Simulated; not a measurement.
# Structure: AlClO monolayer

AlClO monolayer; a = 3.662 Å and b = 3.171 Å in the plane. The picture shows the structure after relaxing cell and atoms with PBE.

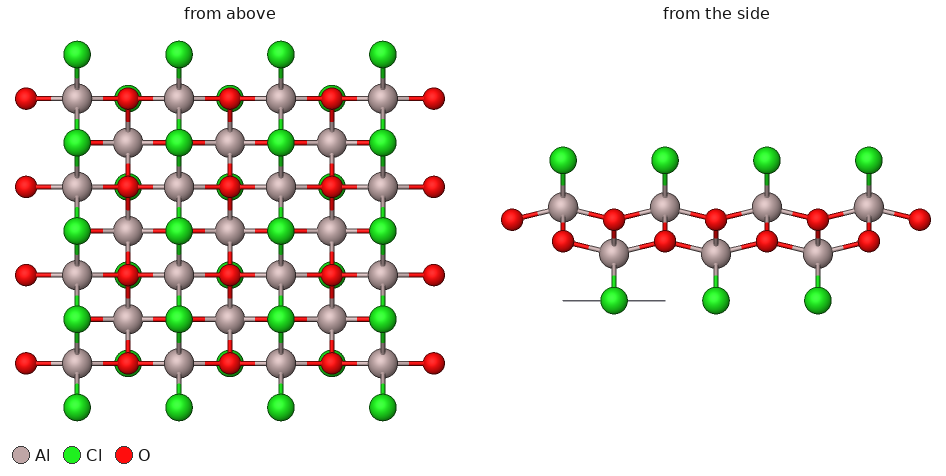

From bottom to top the planes hold Cl, Al, O, O, Al, Cl, and the layer measures 5.04 Å from the lowest to the highest nuclei. Each Al has four O and two Cl neighbours, 1.88–2.32 Å away.

The run (cell relaxation, PBE, AlClO, 6 atoms, k-mesh 9×9×1, cutoff 420 eV) took 40 s on 8 threads of Arm Neoverse N1, shared host.
